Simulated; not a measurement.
# LiBH4 (Ama2): the gap up the ladder of methods, part 2 of 2

What gap does each level of theory give for LiBH4 (Ama2), and in what time?

Density functionals, hybrids and G0W0, plane waves, PAW. Known limits of the many-body steps: finite bands, screening cutoff and k mesh; no spin-orbit coupling in G0W0.

So far. Step 5 (r2SCAN on the 4×6×6 mesh): Over mesh and listed points the gap is 5.793 eV, from k = (0.000, 0.000, 0.333) to k = (0.000, 0.500, -0.500). The least direct gap found is 6.621 eV, at k = (0.000, 0.500, -0.500). r2SCAN against PBE: 5.793 − 5.408 = +0.385 eV. The runs also differ in plane-wave cutoff (420 eV and 500 eV), so how much of this comes from the functional alone is not known.

In doubt: masses and optical values from hybrid runs of this build are listed as unsure (steps 10, 11), which bears on the screening that GW takes from such a start.

## Step 7: PBE0 on the 2×4×4 mesh

PBE0 mixes in a quarter of exact exchange at all distances.

This step: DFT, PBE0, plane waves, PAW.

File input.yaml:

```yaml
crystal:
  lattice:
    - [6.395167, 0.0, 0.0]
    - [0.0, 2.815843, 2.789496]
    - [0.0, -2.815843, 2.789496]
  atoms:
    - { symbol: Li, position: [0.5, 0.005481, 0.005481] }
    - { symbol: Li, position: [0.0, 0.005481, 0.005481] }
    - { symbol: B, position: [0.75, 0.514749, 0.981264] }
    - { symbol: B, position: [0.25, 0.981264, 0.514749] }
    - { symbol: H, position: [0.594836, 0.52733, 0.163225] }
    - { symbol: H, position: [0.405164, 0.163225, 0.52733] }
    - { symbol: H, position: [0.905164, 0.52733, 0.163225] }
    - { symbol: H, position: [0.094836, 0.163225, 0.52733] }
    - { symbol: H, position: [0.75, 0.738911, 0.773245] }
    - { symbol: H, position: [0.25, 0.773245, 0.738911] }
    - { symbol: H, position: [0.75, 0.256414, 0.810946] }
    - { symbol: H, position: [0.25, 0.810946, 0.256414] }
kpoints:
  mp_grid: { grid: [2, 4, 4] }
  band_path:
    path:
      - [0.0, 0.0, 0.0]
      - [0.0, 0.5, -0.5]
      - [0.0, 0.5046564634, -0.4953435366]
      - [0.0, 0.4953435366, 0.4953435366]
      - [0.5, 0.0, 0.0]
      - [0.5, 0.4953435366, 0.4953435366]
      - [0.5, 0.5046564634, -0.4953435366]
      - [0.5, 0.5, -0.5]
      - [0.0, 0.0, 0.3333333333]
    npoints: 1
hamiltonian:
  xc: pbe0
scf:
  occupations: { method: fixed }
  n_extra_bands: 8
output:
  eigenvalues: true
```

Launch:

```bash
> dft run input.yaml --threads 3 --pin off --max-ram 64512MiB --backend cuda --events-out ev --progress --plain --runs-dir out --devices 1 --max-vram 24GiB  # rebuilt from the run's record
```

Numbers of over 12 decimals in the logs are rounded to 6 here.

The program printed:

```text
[...]
GPUs: using 1 of 1 available (devices: 1).
[...]
GPU FFT provider: cuFFT
GPU libraries: cuBLAS 13.8.2, cuFFT 12.4.0, cuSOLVER 12.3.4
Crystal: 12 atoms, lattice volume = 100.465 Å³
Basis set: ecut = 420 eV, 1981 PW (Γ)
Bands: 18, of which v1, the nominal top of the filled ones, is band 10 counted from 1 (9 counted from 0)
Symmetry: 4 space group operations
[...]
k-points: 14 of 32 (time reversal used)
[...]
Fermi energy:    -3.392261 eV
[...]
--- Band table (eV; the first three rows and the last of 14) ---
  k-point 0: bands = [... 6 lower, -4.2922, -3.6463, -3.5593, -3.4768, 4.9142, 5.9940, 7.2798, 7.5454, ... 4 higher]
  k-point 1: bands = [... 6 lower, -4.5988, -3.9295, -3.9121, -3.3923, 5.5472, 6.7465, 7.2131, 7.9325, ... 4 higher]
  k-point 2: bands = [... 6 lower, -5.0913, -4.4035, -3.7129, -3.4009, 6.3639, 7.0296, 7.1526, 7.3548, ... 4 higher]
  k-point 13: bands = [... 6 lower, -5.0018, -5.0018, -4.3933, -4.3933, 4.7885, 4.7885, 7.4796, 7.4796, ... 4 higher]
[key lines of the parts left out:]
Free energy (F): -852.944079 eV
```

Run time: 21 s. Hardware: 1 × NVIDIA H100 80GB HBM3 (shared by 3 runs) with 3 threads of AMD EPYC 7R13 (Zen 3), shared host; peak memory 1.2 GiB; 28 s of CPU time.

This step gave:

```yaml
gap: 7.335 eV
valence_top_at: k = (0.000, 0.000, 0.333)
conduction_bottom_at: Y
least_direct_gap: 8.218 eV
exact_exchange_fraction: 0.25
```

Over mesh and listed points the gap is 7.335 eV, from k = (0.000, 0.000, 0.333) to k = (0.000, 0.500, -0.500). The least direct gap found is 8.218 eV, at k = (0.000, 0.500, -0.500). On the 2×4×4 mesh alone the same run gives 7.344 eV, so that mesh misses an edge of PBE0: 7.344 − 7.335 = +0.009 eV. PBE0 against HSE06: 7.335 − 6.597 = +0.738 eV, with the same mesh, files and cutoff, and both edges at the same k points.

## Step 8: DDH-PBE0 on the 2×4×4 mesh

The input asks for a share of exact exchange of one over the crystal's ε∞, which the program works out first.

This step: DFT, dielectric-dependent PBE0 (fraction 1/eps_inf of PBE), plane waves, PAW.

input.yaml: that of step 7 with these lines changed.

```diff
@@ -18,2 +18,3 @@
     - { symbol: H, position: [0.25, 0.810946, 0.256414] }
+  host: atoms
 kpoints:
@@ -33,3 +34,6 @@
 hamiltonian:
-  xc: pbe0
+  xc:
+    exchange: pbe
+    correlation: pbe
+    exx: { coeff: inverse_dielectric }
 scf:
```

The program printed:

```text
[...]
the fraction of exact exchange is that of a crystal of Li2B2H8
GPUs: using 1 of 1 available (devices: 1).
[...]
a weight of exact exchange comes from the crystal, and the text's number only plans the run
Solving k-mesh 2×4×4 for the fraction of exact exchange
[...]
Fermi energy:    -4.112787 eV
[...]
--- Band table (eV; the first three rows and the last of 14) ---
  k-point 0: bands = [... 6 lower, -5.0583, -4.3802, -4.2867, -4.1999, 5.3001, 6.4207, 7.7227, 8.0356, ... 4 higher]
  k-point 1: bands = [... 6 lower, -5.3756, -4.6735, -4.6538, -4.1128, 5.9388, 7.1884, 7.6695, 8.4023, ... 4 higher]
  k-point 2: bands = [... 6 lower, -5.8871, -5.1646, -4.4530, -4.1192, 6.7657, 7.4705, 7.5971, 7.8396, ... 4 higher]
  k-point 13: bands = [... 6 lower, -5.7984, -5.7984, -5.1496, -5.1496, 5.1567, 5.1567, 7.9140, 7.9140, ... 4 higher]
[key lines of the parts left out:]
Free energy (F): -853.513235 eV
```

Elapsed: 13 s, on 1 × NVIDIA H100 80GB HBM3 (shared by 3 runs) with 3 threads; peak memory 1.4 GiB; 24 s of CPU time.

This step gave:

| Quantity | Value |
| --- | --- |
| gap | 8.406 eV |
| valence top at | k = (0.000, 0.000, 0.333) |
| conduction bottom at | Y |
| least direct gap | 9.334 eV |
| exact-exchange fraction | 0.3871 |

Over mesh and listed points the gap is 8.406 eV, from k = (0.000, 0.000, 0.333) to k = (0.000, 0.500, -0.500). The least direct gap found is 9.334 eV, at k = (0.000, 0.500, -0.500). On the 2×4×4 mesh alone the same run gives 8.416 eV, so that mesh misses an edge of DDH-PBE0: 8.416 − 8.406 = +0.010 eV. DDH-PBE0 against PBE0: 8.406 − 7.335 = +1.071 eV, with the same mesh, files and cutoff, and both edges at the same k points.

## Step 9: G0W0@PBE, 2×4×4 mesh, 419 empty bands, screening to 150 eV

G0W0 replaces the xc potential by a self-energy built once from the orbitals of the start. Levels are corrected in the window of bands that the input names, at points of the mesh.

This step: G0W0 on PBE, plane waves, PAW.

input.yaml: that of step 8 with these lines changed.

```diff
@@ -18,26 +18,13 @@
     - { symbol: H, position: [0.25, 0.810946, 0.256414] }
-  host: atoms
 kpoints:
   mp_grid: { grid: [2, 4, 4] }
-  band_path:
-    path:
-      - [0.0, 0.0, 0.0]
-      - [0.0, 0.5, -0.5]
-      - [0.0, 0.5046564634, -0.4953435366]
-      - [0.0, 0.4953435366, 0.4953435366]
-      - [0.5, 0.0, 0.0]
-      - [0.5, 0.4953435366, 0.4953435366]
-      - [0.5, 0.5046564634, -0.4953435366]
-      - [0.5, 0.5, -0.5]
-      - [0.0, 0.0, 0.3333333333]
-    npoints: 1
 hamiltonian:
-  xc:
-    exchange: pbe
-    correlation: pbe
-    exx: { coeff: inverse_dielectric }
+  xc: pbe
 scf:
   occupations: { method: fixed }
-  n_extra_bands: 8
-output:
-  eigenvalues: true
+gw:
+  n_empty_bands: 419
+  ecut_chi: 150.0
+  qp_bands: [v4, c4]
+  qp_kpoints: band_edges
+  screening: { model: contour_deformation }
```

The program printed:

```text
GPUs: using 1 of 1 available (devices: 1).
[...]
GPU FFT provider: cuFFT
GPU libraries: cuBLAS 13.8.2, cuFFT 12.4.0, cuSOLVER 12.3.4
Crystal: 12 atoms, lattice volume = 100.465 Å³
Basis set: ecut = 420 eV, 1981 PW (Γ)
Bands: 22, of which v1, the nominal top of the filled ones, is band 10 counted from 1 (9 counted from 0)
Symmetry: 4 space group operations
[...]
k-points: 14 of 32 (time reversal used)
[...]
0    14      6.6497    -3.5191    -3.6738    -8.3622  0.8424     7.8312     7.8190  root
[...]
13    11      4.1153    -3.7332    -3.1770    -7.6560  0.8485     4.8653     4.8611  root
    13    12      4.1153    -3.7332    -3.1770    -7.6560  0.8485     4.8653     4.8611  root
    13    13      6.6772    -3.6199    -3.5536    -8.0945  0.8407     7.6058     7.5982  root
    13    14      6.6772    -3.6199    -3.5536    -8.0945  0.8407     7.6058     7.5982  root
[key lines of the parts left out:]
SCF converged after 6 iterations
Free energy (F): -851.974743 eV
Fermi energy:    -2.101070 eV
```

Elapsed: 12 s, on 1 × NVIDIA H100 80GB HBM3 (shared by 3 runs) with 3 threads; peak memory 1.6 GiB.

This step gave:

```yaml
bands_summed: 429
rpa_eps_infinity_on_this_mesh_eigenvalues: 2.405, 2.410, 2.411
plane_waves_in_the_screening_matrix: 409
g0w0_gap_over_the_corrected_points: 8.097 eV
k_of_the_valence_top: 0, 0, 0.25
k_of_the_conduction_bottom: 0, -0.5, -0.5
starting_gap_on_the_mesh: 5.416 eV
z_at_the_valence_top: 0.8025
z_at_the_conduction_bottom: 0.8537
least_direct_g0w0_gap_over_the_corrected_points: 8.982 eV
```

Over 11 of 14 irreducible mesh points the G0W0 gap is 8.097 eV, from k = (0.000, 0.000, 0.250) to k = (0.000, -0.500, -0.500). The PBE gap of this run on the mesh is 5.416 eV. The two states that bound the G0W0 gap lie that far apart at the start, so the correction of the gap is 8.097 − 5.416 = +2.681 eV.

## Step 10: G0W0@HSE06, 2×4×4 mesh, 419 empty bands, screening to 150 eV

This step: G0W0 on HSE06, plane waves, PAW.

input.yaml: that of step 9 with these lines changed.

```diff
@@ -21,3 +21,3 @@
 hamiltonian:
-  xc: pbe
+  xc: hse06
 scf:
```

The program printed:

```text
GPUs: using 1 of 1 available (devices: 1).
[...]
GPU FFT provider: cuFFT
GPU libraries: cuBLAS 13.8.2, cuFFT 12.4.0, cuSOLVER 12.3.4
Crystal: 12 atoms, lattice volume = 100.465 Å³
Basis set: ecut = 420 eV, 1981 PW (Γ)
Bands: 22, of which v1, the nominal top of the filled ones, is band 10 counted from 1 (9 counted from 0)
Symmetry: 4 space group operations
[...]
k-points: 14 of 32 (time reversal used)
[...]
0    13      6.9193    -3.7573    -3.3103    -7.8707  0.8645     7.7267     7.7225  root
     0    14      7.1793    -3.4293    -3.3946    -7.7333  0.8636     8.0941     8.0886  root
[...]
13    11      4.4407    -3.5300    -2.9757    -7.1177  0.8692     5.0549     5.0528  root
    13    12      4.4407    -3.5300    -2.9757    -7.1177  0.8692     5.0549     5.0528  root
    13    13      7.1217    -3.4546    -3.2913    -7.4535  0.8625     7.8326     7.8292  root
    13    14      7.1217    -3.4546    -3.2913    -7.4535  0.8625     7.8326     7.8292  root
[key lines of the parts left out:]
Free energy (F): -852.734629 eV
Fermi energy:    -2.994424 eV
```

Wall time 43 s (1 × NVIDIA H100 80GB HBM3 (shared by 3 runs) with 3 threads); peak memory 1.9 GiB; 51 s of CPU time.

This step gave:

```yaml
bands_summed: 429
rpa_eps_infinity_on_this_mesh_eigenvalues: 2.192, 2.198, 2.198
plane_waves_in_the_screening_matrix: 409
g0w0_gap_over_the_corrected_points: 8.667 eV
k_of_the_valence_top: 0, 0, 0.25
k_of_the_conduction_bottom: 0, -0.5, -0.5
starting_gap_on_the_mesh: 6.607 eV
z_at_the_valence_top: 0.8288
z_at_the_conduction_bottom: 0.8734
least_direct_g0w0_gap_over_the_corrected_points: 9.585 eV
```

Over 11 of 14 irreducible mesh points the G0W0 gap is 8.667 eV, from k = (0.000, 0.000, 0.250) to k = (0.000, -0.500, -0.500). The HSE06 gap of this run on the mesh is 6.607 eV. The two states that bound the G0W0 gap lie that far apart at the start, so the correction of the gap is 8.667 − 6.607 = +2.060 eV. G0W0@HSE06 against G0W0@PBE with 429 bands: 8.667 − 8.097 = +0.570 eV, with the same mesh, files and cutoffs, and both edges at the same k points.

## Step 11: G0W0@PBE0, 2×4×4 mesh, 419 empty bands, screening to 150 eV

This step: G0W0 on PBE0, plane waves, PAW.

input.yaml: that of step 10 with these lines changed.

```diff
@@ -21,3 +21,3 @@
 hamiltonian:
-  xc: hse06
+  xc: pbe0
 scf:
```

The program printed:

```text
GPUs: using 1 of 1 available (devices: 1).
[...]
GPU FFT provider: cuFFT
GPU libraries: cuBLAS 13.8.2, cuFFT 12.4.0, cuSOLVER 12.3.4
Crystal: 12 atoms, lattice volume = 100.465 Å³
Basis set: ecut = 420 eV, 1981 PW (Γ)
Bands: 22, of which v1, the nominal top of the filled ones, is band 10 counted from 1 (9 counted from 0)
Symmetry: 4 space group operations
[...]
k-points: 14 of 32 (time reversal used)
[...]
0    13      7.2798    -3.7490    -3.2016    -7.4974  0.8724     7.8282     7.8266  root
     0    14      7.5454    -3.4247    -3.2816    -7.3597  0.8716     8.2012     8.1987  root
[...]
13    11      4.7885    -3.5176    -2.8801    -6.7536  0.8770     5.1450     5.1444  root
    13    12      4.7885    -3.5176    -2.8801    -6.7536  0.8770     5.1450     5.1444  root
    13    13      7.4796    -3.4441    -3.1818    -7.0803  0.8707     7.9352     7.9340  root
    13    14      7.4796    -3.4441    -3.1818    -7.0803  0.8707     7.9352     7.9340  root
[key lines of the parts left out:]
Free energy (F): -852.944079 eV
Fermi energy:    -3.392285 eV
```

It took 30 s on 1 × NVIDIA H100 80GB HBM3 (shared by 3 runs) with 3 threads; peak memory 1.9 GiB.

Numbers from this step:

```
bands summed                                    : 429
RPA ε∞ on this mesh (eigenvalues)               : 2.123, 2.128, 2.129
plane waves in the screening matrix             : 409
G0W0 gap over the corrected points              : 8.883 eV
k of the valence top                            : 0, 0, 0.25
k of the conduction bottom                      : 0, -0.5, -0.5
starting gap on the mesh                        : 7.344 eV
Z at the valence top                            : 0.8386
Z at the conduction bottom                      : 0.8809
least direct G0W0 gap over the corrected points : 9.813 eV
```

Over 11 of 14 irreducible mesh points the G0W0 gap is 8.883 eV, from k = (0.000, 0.000, 0.250) to k = (0.000, -0.500, -0.500). The PBE0 gap of this run on the mesh is 7.344 eV. The two states that bound the G0W0 gap lie that far apart at the start, so the correction of the gap is 8.883 − 7.344 = +1.539 eV. G0W0@PBE0 against G0W0@HSE06 with 429 bands: 8.883 − 8.667 = +0.216 eV, with the same mesh, files and cutoffs, and both edges at the same k points.

## Step 12: Gap and time by level

Each gap is the least one over the points named; times are wall times on shared hosts, not benchmarks. A G0W0 time includes the run's own self-consistent start. Runs with listed points see these and the mesh alone, so an edge that moves elsewhere is missed. Rows marked * are further runs, not shown as steps, whose inputs differ from the G0W0 step on the same start in the columns given; solver thresholds can differ too. Symmetry makes (0.000, 0.500, -0.500) and (0.000, -0.500, -0.500) one point.

```tsv
level	mesh	files, cutoff	bands summed, screening	points	gap (eV)	valence top	conduction bottom	least direct gap (eV)	time
LDA	4×6×6	soft_2 PAW, 420 eV	-	mesh and listed points	4.958	(0.000, 0.000, 0.333)	(0.000, 0.500, -0.500)	5.804	2.6 s
PBEsol	4×6×6	soft_2 PAW, 420 eV	-	mesh and listed points	5.156	(0.000, 0.000, 0.333)	(0.000, 0.500, -0.500)	5.982	2.4 s
PBE	4×6×6	soft_2 PAW, 420 eV	-	mesh and path	5.408	(0.000, 0.000, 0.333)	(0.000, 0.500, -0.500)	6.205	3.2 s
r2SCAN	4×6×6	soft_2 PAW, 500 eV	-	mesh and listed points	5.793	(0.000, 0.000, 0.333)	(0.000, 0.500, -0.500)	6.621	2.7 s
HSE06	2×4×4	soft_2 PAW, 420 eV	-	mesh and listed points	6.597	(0.000, 0.000, 0.333)	(0.000, 0.500, -0.500)	7.471	12 s
PBE0	2×4×4	soft_2 PAW, 420 eV	-	mesh and listed points	7.335	(0.000, 0.000, 0.333)	(0.000, 0.500, -0.500)	8.218	21 s
DDH-PBE0	2×4×4	soft_2 PAW, 420 eV	-	mesh and listed points	8.406	(0.000, 0.000, 0.333)	(0.000, 0.500, -0.500)	9.334	13 s
G0W0@PBE*	2×4×4	soft_2 PAW, 420 eV	78, 45 eV	11 of 14 irreducible mesh points	7.652	(0.000, 0.000, 0.250)	(0.000, -0.500, -0.500)	8.611	9.1 s
G0W0@PBE*	2×4×4	soft_2 PAW, 420 eV	204, 90 eV	11 of 14 irreducible mesh points	7.911	(0.000, 0.000, 0.250)	(0.000, -0.500, -0.500)	8.824	12 s
G0W0@PBE	2×4×4	soft_2 PAW, 420 eV	429, 150 eV	11 of 14 irreducible mesh points	8.097	(0.000, 0.000, 0.250)	(0.000, -0.500, -0.500)	8.982	12 s
G0W0@HSE06	2×4×4	soft_2 PAW, 420 eV	429, 150 eV	11 of 14 irreducible mesh points	8.667	(0.000, 0.000, 0.250)	(0.000, -0.500, -0.500)	9.585	43 s
G0W0@PBE0	2×4×4	soft_2 PAW, 420 eV	429, 150 eV	11 of 14 irreducible mesh points	8.883	(0.000, 0.000, 0.250)	(0.000, -0.500, -0.500)	9.813	30 s
```

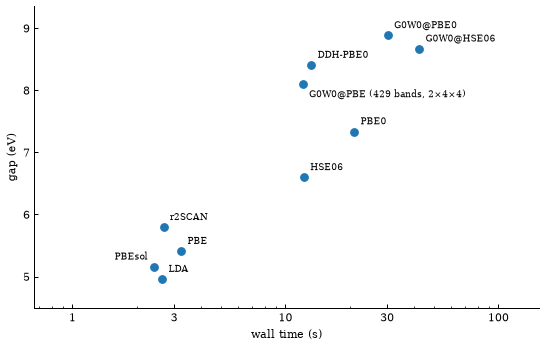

Gap against wall time for the runs shown as steps.

## Step 13: Outcome

| Quantity | Value |
| --- | --- |
| LDA, over mesh and listed points | 4.958 eV |
| PBEsol, over mesh and listed points | 5.156 eV |
| PBE, over mesh and path | 5.408 eV |
| r2SCAN, over mesh and listed points | 5.793 eV |
| HSE06, over mesh and listed points | 6.597 eV |
| PBE0, over mesh and listed points | 7.335 eV |
| DDH-PBE0, over mesh and listed points | 8.406 eV |
| G0W0@PBE (429 bands, 2×4×4), over 11 of 14 irreducible mesh points | 8.097 eV |
| G0W0@HSE06, over 11 of 14 irreducible mesh points | 8.667 eV |
| G0W0@PBE0, over 11 of 14 irreducible mesh points | 8.883 eV |
| known limits | finite bands, screening cutoff and k mesh; no spin-orbit coupling in G0W0 |

The rows run from 4.958 eV (LDA) to 8.883 eV (G0W0@PBE0). They differ in mesh, plane-wave cutoff, bands and screening cutoff of G0W0 and the points over which the gap was sought as well as in level, so only pairs that share these are like for like. PBEsol against LDA: 5.156 − 4.958 = +0.198 eV, with the same mesh, files and cutoff, and both edges at the same k points. PBE against PBEsol: 5.408 − 5.156 = +0.252 eV, with the same mesh, files and cutoff, and both edges at the same k points. PBE0 against HSE06: 7.335 − 6.597 = +0.738 eV, with the same mesh, files and cutoff, and both edges at the same k points. DDH-PBE0 against PBE0: 8.406 − 7.335 = +1.071 eV, with the same mesh, files and cutoff, and both edges at the same k points. G0W0@HSE06 against G0W0@PBE with 429 bands: 8.667 − 8.097 = +0.570 eV, with the same mesh, files and cutoffs, and both edges at the same k points. G0W0@PBE0 against G0W0@HSE06 with 429 bands: 8.883 − 8.667 = +0.216 eV, with the same mesh, files and cutoffs, and both edges at the same k points. The dielectric-dependent hybrid took 0.387 of exact exchange, against 0.25 in PBE0. G0W0@PBE (429 bands, 2×4×4) moves the gap of its own start on the mesh by 8.097 − 5.416 = +2.681 eV, between the same two levels. Over mesh and path, PBE puts the valence top at k = (0.000, 0.000, 0.333), where no G0W0 correction was computed. The G0W0 gap over the whole zone is therefore not known from this run; at its settings it can only be equal to or under the 8.097 eV found, and no correction is carried over from another point. For the start itself the gap is 5.408 eV over mesh and path and 5.416 eV on the mesh of the G0W0 run, in runs that differ in mesh (4×6×6 and 2×4×4). G0W0@HSE06 moves the gap of its own start on the mesh by 8.667 − 6.607 = +2.060 eV, between the same two levels. Over mesh and listed points, HSE06 puts the valence top at k = (0.000, 0.000, 0.333), where no G0W0 correction was computed. The G0W0 gap over the whole zone is therefore not known from this run; at its settings it can only be equal to or under the 8.667 eV found, and no correction is carried over from another point. For the start itself the gap is 6.597 eV over mesh and listed points and 6.607 eV on the mesh of the G0W0 run. G0W0@PBE0 moves the gap of its own start on the mesh by 8.883 − 7.344 = +1.539 eV, between the same two levels. Over mesh and listed points, PBE0 puts the valence top at k = (0.000, 0.000, 0.333), where no G0W0 correction was computed. The G0W0 gap over the whole zone is therefore not known from this run; at its settings it can only be equal to or under the 8.883 eV found, and no correction is carried over from another point. For the start itself the gap is 7.335 eV over mesh and listed points and 7.344 eV on the mesh of the G0W0 run. For G0W0@PBE: from 78 bands and 45 eV to 429 bands and 150 eV the gap moves by 8.097 − 7.652 = +0.445 eV (rung by rung 7.652, 7.911, 8.097 eV); bands and screening cutoff rise together, so their parts are not told apart. A line in one over the bands through the two highest rungs gives 8.097 + (8.097 − 7.911) × 204 / (429 − 204) = 8.266 eV, and through the pair below 7.911 + (7.911 − 7.652) × 78 / (204 − 78) = 8.071 eV. The two differ by 0.195 eV, not under the 0.030 eV asked, so the law does not hold well over these rungs and the limit is not known. The other G0W0 rows are shown at one basis each (429 bands), so their distance from the limit is not known here. The G0W0 runs are scalar-relativistic. No pair of G0W0 runs that differ in the mesh alone is shown (2×4×4 is a supercell whose nearest images lie 13 Å apart), so the error from the mesh is not known here. G0W0@PBE runs of this series with other atomic data on the same mesh, not shown as steps, give 8.157 eV (hard PAW, 800 eV, 631 bands, screening to 195 eV); where bands and cutoffs differ too, the part of the files is not isolated.

[Paths, hosts, dates, memory and timing lines, banners, echoed tables and standing remarks are left out of the program output.]

[Logs are printed without paths, hosts, clocks, repeated set-up lines and the standing remarks that a program may print on its own settings, such as how far it seeks lower states.]

[Runs of the session that timed out or met a known fault of the program may be left out.]

[Cells called generated may have been cut or substituted from an entry of the Crystallography Open Database or the Materials Project.]

[Hosts, paths, dates, database ids (printed as entryN), source tags and the programs' standing remarks are cut or masked in the printed files.]

[Where an RPA ε∞ is given, it is that of the G0W0 mesh and is not shown converged in it. Names of k-points follow the symmetry that the program found, which can be lower than the space group named. Band edges on a path are those of the sampled points; other points can move an edge, and change direct to indirect where valleys lie close.]

[Hybrid gaps are those of their k-mesh and are not shown converged in it.]
